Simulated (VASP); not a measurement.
## VASP on Zn2Re: levels and jobs varied

How do the results for Zn2Re move with the method? The steps: rough relaxation of the start cell, second relaxation, reference run, self-consistent run (r2SCAN + SOC, through ASE), relaxing cell and atoms (BLYP + D3, through ASE) and bands along the symmetry lines (PBE + SOC), changed input. The cell is invented: other elements were put on sites of a known structure type. It may not be a known or stable phase. Left out of this account: 1 further run (relaxation: it ended without a result to show).

Program: VASP 6.6.1. Level of theory: PBE; plane waves and PAW (Zn, Re), in the first sound run; inputs show where later runs differ. Results are calculated unless marked as measured.

## 1. Set-up

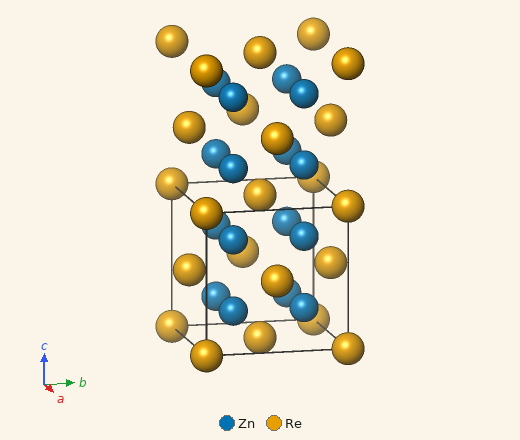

The cell as given, slightly off an axis (zinc blue, rhenium orange). 1×1×2 cells are drawn. This picture shows the conventional cell, with its axes. Some periodic images of atoms are drawn too.

## 2. Rough relaxation of the start cell

The start is only an estimate, so a cheap relaxation brings it near a minimum before any careful run. PBE, the usual starting point, adds the gradient of the density.

INCAR reads:

```
SYSTEM = Zn2Re
PREC = Normal
ENCUT = 400
EDIFF = 1E-05
NELM = 60
ISMEAR = -1
SIGMA = 0.05
LREAL = .FALSE.
ALGO = Fast
GGA = PE
NBANDS = 21
LORBIT = 11
LWAVE = .FALSE.
LCHARG = .FALSE.
IBRION = 2
NSW = 40
ISIF = 3
EDIFFG = -0.04
```

POSCAR reads:

```
Zn2Re
1.0
    0.0000000000      2.7677996300      2.7677996300
    2.7677996300      0.0000000000      2.7677996300
    2.7677996300      2.7677996300      0.0000000000
Zn Re
2 1
Direct
    0.2500000000      0.2500000000      0.2500000000
    0.7500000000      0.7500000000      0.7500000000
    0.0000000000      0.0000000000      0.0000000000
```

KPOINTS reads:

```
Automatic mesh
0
Gamma
5 5 5
0 0 0
```

Potentials, in the order of the species: Zn and Re (PBE family, release 64).

Started as:

```
$ mpirun -np 1 vasp_std
```

The program printed:

```text
[banner, memory and clock lines left out]
running    1 mpi-ranks, on    1 nodes
 distrk:  each k-point on    1 cores,    1 groups
 distr:  one band on    1 cores,    1 groups

 POSCAR found type information on POSCAR ZnRe
 POSCAR found :  2 types and       3 ions
 LDA part: xc-table for (Slater+PW92), standard interpolation
 POSCAR, INCAR and KPOINTS ok, starting setup
 FFT: planning ... GRIDC
 FFT: planning ... GRID_SOFT
 FFT: planning ... GRID
 WAVECAR not read
 entering main loop
       N       E                     dE             d eps       ncg     rms          rms(c)
DAV:   1     0.128010893464E+03    0.12801E+03   -0.13318E+04   630   0.188E+03
DAV:   2    -0.500991364992E+01   -0.13302E+03   -0.12670E+03   670   0.416E+02
DAV:   3    -0.110691885388E+02   -0.60593E+01   -0.59935E+01   592   0.862E+01
DAV:   4    -0.111090467257E+02   -0.39858E-01   -0.39649E-01   559   0.601E+00
DAV:   5    -0.111102617042E+02   -0.12150E-02   -0.12148E-02   602   0.930E-01    0.275E+01
RMM:   6    -0.105590218368E+02    0.55124E+00   -0.19772E+00   556   0.185E+01    0.140E+01
RMM:   7    -0.105192463039E+02    0.39776E-01   -0.47023E-01   569   0.980E+00    0.293E+00
RMM:   8    -0.104624530939E+02    0.56793E-01   -0.11426E-01   539   0.559E+00    0.230E+00
RMM:   9    -0.104624733391E+02   -0.20245E-04   -0.39892E-02   574   0.183E+00    0.412E-01
RMM:  10    -0.104618615633E+02    0.61178E-03   -0.12002E-03   516   0.593E-01    0.124E-01
RMM:  11    -0.104618901931E+02   -0.28630E-04   -0.63906E-04   447   0.243E-01    0.962E-02
RMM:  12    -0.104618957037E+02   -0.55106E-05   -0.86873E-05   328   0.189E-01
   1 F= -.10461896E+02 E0= -.10442454E+02  d E =-.104619E+02
 curvature:   0.00 expect dE= 0.000E+00 dE for cont linesearch  0.000E+00
 trial: gam= 0.00000 g(F)=  0.278E-45 g(S)=  0.615E+01 ort = 0.000E+00 (trialstep = 0.100E+01)
 search vector abs. value=  0.615E+01
 bond charge predicted
       N       E                     dE             d eps       ncg     rms          rms(c)
DAV:   1    -0.783773426851E+02   -0.67915E+02   -0.14144E+03   508   0.942E+02    0.679E+01
RMM:   2    -0.230488599240E+02    0.55328E+02   -0.12351E+02   523   0.162E+02    0.341E+01
RMM:   3    -0.145099608262E+02    0.85389E+01   -0.51268E+01   564   0.830E+01    0.259E+01
RMM:   4    -0.118291770218E+02    0.26808E+01   -0.13924E+00   525   0.231E+01    0.129E+01
RMM:   5    -0.105944710964E+02    0.12347E+01   -0.76082E-01   566   0.719E+00    0.349E+00
RMM:   6    -0.104332950511E+02    0.16118E+00   -0.27981E-01   582   0.390E+00    0.665E-01
RMM:   7    -0.104369116288E+02   -0.36166E-02   -0.36217E-02   584   0.202E+00    0.308E-01
RMM:   8    -0.104363200769E+02    0.59155E-03   -0.12739E-02   592   0.752E-01    0.158E-01
RMM:   9    -0.104364216764E+02   -0.10160E-03   -0.23891E-03   580   0.421E-01    0.344E-02
RMM:  10    -0.104364515914E+02   -0.29915E-04   -0.44828E-04   460   0.155E-01    0.726E-03
RMM:  11    -0.104364618548E+02   -0.10263E-04   -0.13859E-04   349   0.132E-01    0.107E-02
RMM:  12    -0.104364661549E+02   -0.43001E-05   -0.41543E-05   316   0.134E-01
   2 F= -.10436466E+02 E0= -.10412293E+02  d E =0.254295E-01
[...]
3 F= -.11588860E+02 E0= -.11570232E+02  d E =-.112696E+01
[...]
4 F= -.11591771E+02 E0= -.11573158E+02  d E =-.112988E+01
 curvature:  -0.21 expect dE=-0.330E-03 dE for cont linesearch -0.330E-03
 ZBRENT: interpolating
 opt :   0.4160  next Energy=   -11.592321 (dE=-0.113E+01)
 bond charge predicted
       N       E                     dE             d eps       ncg     rms          rms(c)
DAV:   1    -0.116043373787E+02   -0.12567E-01   -0.18317E-01   560   0.120E+01    0.102E+00
RMM:   2    -0.115937538969E+02    0.10583E-01   -0.52956E-02   560   0.297E+00    0.308E-01
RMM:   3    -0.115925852479E+02    0.11686E-02   -0.19226E-03   517   0.933E-01    0.200E-01
RMM:   4    -0.115923534721E+02    0.23178E-03   -0.78777E-04   520   0.301E-01    0.102E-01
RMM:   5    -0.115921941950E+02    0.15928E-03   -0.12027E-04   422   0.188E-01    0.388E-02
RMM:   6    -0.115921873329E+02    0.68621E-05   -0.25214E-05   313   0.181E-01
   5 F= -.11592187E+02 E0= -.11573596E+02  d E =-.113029E+01
 curvature:  -0.36 expect dE=-0.388E-04 dE for cont linesearch -0.388E-04
 trial: gam=-0.00419 g(F)=  0.282E-42 g(S)=  0.109E-03 ort = 0.259E-01 (trialstep = 0.883E+00)
 search vector abs. value=  0.203E-08
 reached required accuracy - stopping structural energy minimisation
```

Run time: 11 s. Hardware: 1 MPI rank of Intel Xeon Platinum 8488C (Sapphire Rapids), shared host; peak memory 0.12 GiB.

The logs omit lines about the potential files and the build; timing stands in the text.

Parts of OUTCAR (step 2):

```text
ion  position               nearest neighbor table
   1  0.250  0.250  0.250-   3 2.40   3 2.40   3 2.40   3 2.40   2 2.77   2 2.77   2 2.77   2 2.77
                             2 2.77   2 2.77
   2  0.750  0.750  0.750-   3 2.40   3 2.40   3 2.40   3 2.40   1 2.77   1 2.77   1 2.77   1 2.77
                             1 2.77   1 2.77
   3  0.000  0.000  0.000-   1 2.40   2 2.40   2 2.40   2 2.40   2 2.40   1 2.40   1 2.40   1 2.40

  LATTYP: Found a face centered cubic cell.
 ALAT       =     5.5355992600

 Subroutine GETGRP returns: Found 48 space group operations
 (whereof 48 operations were pure point group operations)

The static configuration has the point symmetry O_h .

 Found     10 irreducible k-points:

   k-points           NKPTS =     10   k-points in BZ     NKDIM =     10   number of bands    NBANDS=     21

   dimension x,y,z NGX =    20 NGY =   20 NGZ =   20
   dimension x,y,z NGXF=    40 NGYF=   40 NGZF=   40

   ENCUT  =  400.0 eV  29.40 Ry    5.42 a.u.   6.38  6.38  6.38*2*pi/ulx,y,z

   NELECT =      31.0000    total number of electrons

 k-points in reciprocal lattice and weights: Automatic mesh
   0.00000000  0.00000000  0.00000000       0.008
   0.20000000  0.00000000  0.00000000       0.064
   0.40000000  0.00000000  0.00000000       0.064
   0.20000000  0.20000000  0.00000000       0.048
   0.40000000  0.20000000  0.00000000       0.192
  -0.40000000  0.20000000  0.00000000       0.192
  -0.20000000  0.20000000  0.00000000       0.096
   0.40000000  0.40000000  0.00000000       0.048
  -0.40000000  0.40000000  0.00000000       0.096
  -0.40000000  0.40000000  0.20000000       0.192

 average (electrostatic) potential at core
       1 -36.3828       2 -36.3828       3 -44.0091

 E-fermi :   2.6258

 k-point     1 :       0.0000    0.0000    0.0000
  band No.  band energies     occupation
    ...
     12       0.4768      2.00000
     13       0.4768      2.00000
     14       0.4769      2.00000
     15       2.6724      0.56549
     16       2.6724      0.56549
     17       6.7331      0.00000
     18      10.6360      0.00000
     19      10.6370      0.00000
     20      10.6383      0.00000
     21      11.1966      0.00000

 k-point     2 :       0.2000    0.0000    0.0000
  band No.  band energies     occupation
    ...
     12      -0.2127      2.00000
     13       0.7758      2.00000
     14       0.7758      2.00000
     15       2.5183      1.79154
     16       2.5183      1.79152
     17       6.3329      0.00000
     18       7.9653      0.00000
     19       8.9766      0.00000
     20       8.9767      0.00000
     21      10.4291      0.00000

 k-point     3 :       0.4000    0.0000    0.0000
  band No.  band energies     occupation
    ...
     10      -3.8277      2.00000
     11      -3.5293      2.00000
     12      -1.3196      2.00000
     13       1.0897      2.00000
     14       1.0898      2.00000
     15       2.6909      0.42799
     16       2.6909      0.42795
     17       3.1319      0.00008
     18       7.0533      0.00000
     19       7.0534      0.00000
    ...

  Total        0.0475339      0.0475339      0.0475339     -0.0000000      0.0000000      0.0000000
  in kB        1.4435575      1.4435575      1.4435575     -0.0000000      0.0000000      0.0000000
  external PRESSURE =       1.4435575 kB  Pullay stress =       0.0000000 kB

  energy-cutoff  :      400.00
  volume of cell :       52.76
      direct lattice vectors                 reciprocal lattice vectors
     0.000000000  2.976802569  2.976802569    -0.167965456  0.167965456  0.167965456
     2.976802569 -0.000000000  2.976802569     0.167965456 -0.167965456  0.167965456
     2.976802569  2.976802569 -0.000000000     0.167965456  0.167965456 -0.167965456

 POSITION                                       TOTAL-FORCE (eV/Angst)
 -----------------------------------------------------------------------------------
      1.48840      1.48840      1.48840         0.000000      0.000000      0.000000
      4.46520      4.46520      4.46520        -0.000000     -0.000000     -0.000000
      0.00000      0.00000      0.00000        -0.000000      0.000000     -0.000000
 -----------------------------------------------------------------------------------
    total drift:                               -0.000000     -0.000000      0.000000

  FREE ENERGIE OF THE ION-ELECTRON SYSTEM (eV)
  ---------------------------------------------------
  free  energy   TOTEN  =       -11.5921873329 eV

  energy  without entropy=      -11.5550052982  energy(sigma->0) =      -11.57359632

 reached required accuracy - stopping structural energy minimisation

 total charge
# of ion       s       p       d       tot
------------------------------------------
    1        0.657   0.500   9.717  10.874
    2        0.657   0.500   9.717  10.874
    3        0.566   0.330   4.898   5.794
--------------------------------------------------
tot          1.881   1.329  24.331  27.541

[... 3 further parts left out ...]
```

CONTCAR:

```
Zn2Re
   1.00000000000000
     0.0000000000000000    2.9768025688300170    2.9768025688300170
     2.9768025688300170   -0.0000000000000000    2.9768025688300170
     2.9768025688300170    2.9768025688300170   -0.0000000000000000
  Zn              Re
     2     1
Direct
     0.2500000000000000    0.2500000000000000    0.2500000000000000
     0.7500000000000000    0.7500000000000000    0.7500000000000000
     0.0000000000000000    0.0000000000000000    0.0000000000000000
```

This run has no spin polarisation. Its electron count is odd, so without a moment it is a metal by construction. The k-mesh is coarse for a metal. This relaxation is a rough one on cheap settings, only to bring the start near its minimum. After so large a change of volume the plane waves of the start cell no longer fit, so the final stress carries a basis-set error. The data set Re keeps the semicore shell frozen, which is cheaper and a little less accurate. The run keeps the 48 symmetry operations of its start, so it cannot find a distortion of lower symmetry.

Step by step:

```
step  energy less that of the first step (eV)  largest force (eV/Å)  pressure (GPa)  volume (Å³)
   1                                   0.0000                0.0000           42.65        42.41
   2                                   0.0254                0.0000          -16.63        69.94
   3                                  -1.1270                0.0000           -1.34        53.51
   4                                  -1.1299                0.0000           -0.54        53.05
   5                                  -1.1303                0.0000            0.14        52.76
```

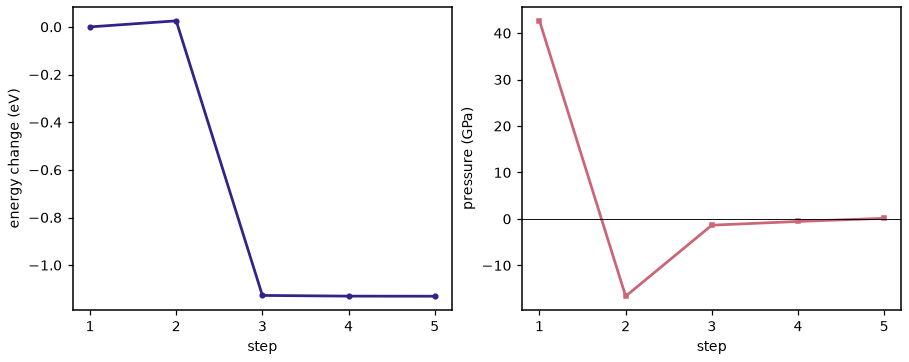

Energy and pressure along the relaxation.

```
conventional cell, symmetrised  before  after   change
                         a (Å)   5.536  5.954   +7.6 %
                         b (Å)   5.536  5.954   +7.6 %
                         c (Å)   5.536  5.954   +7.6 %
              volume (Å³/atom)   14.14  17.59  +24.4 %
```

Final coordinates:

```cif
data_structure
_symmetry_space_group_name_H-M 'P 1'
_symmetry_Int_Tables_number 1
_cell_length_a 4.2098
_cell_length_b 4.2098
_cell_length_c 4.2098
_cell_angle_alpha 60.000
_cell_angle_beta 60.000
_cell_angle_gamma 60.000
_cell_volume 52.76
loop_
_atom_site_label
_atom_site_type_symbol
_atom_site_fract_x
_atom_site_fract_y
_atom_site_fract_z
_atom_site_occupancy
Zn1 Zn 0.25000 0.25000 0.25000 1
Zn2 Zn 0.75000 0.75000 0.75000 1
Re3 Re 0.00000 0.00000 0.00000 1
```

This step gave:

| Item | Value |
| --- | --- |
| electrons | 31 |
| bands | 21 |
| irreducible k-points | 10 |
| symmetry operations | 48 |
| free energy (TOTEN) | -11.59 eV |
| energy at zero smearing | -11.57 eV |
| Fermi energy | 2.626 eV |
| pressure | 0.1444 GPa |
| metallic | yes |
| SCF cycles over all ionic steps | 50 |

It ends with forces that vanish by symmetry and a pressure of 0.14 GPa.

(Continued in part 2 of 4.)

[Lines on the potential files, build, host, timing and source positions are cut from VASP's logs without a mark.]

[Logs are printed without paths, hosts, clocks, repeated set-up lines and the standing remarks that a program may print on its own settings, such as how far it seeks lower states.]

[Hosts, paths, dates, database ids (printed as entryN), source tags and the programs' standing remarks are cut or masked in the printed files.]

[A measured line is paired with the nearest computed mode of its activity, which favours agreement.]

[In band tables of VASP the shares of atoms and orbitals are scaled to a sum of 1 inside the atoms' spheres.]
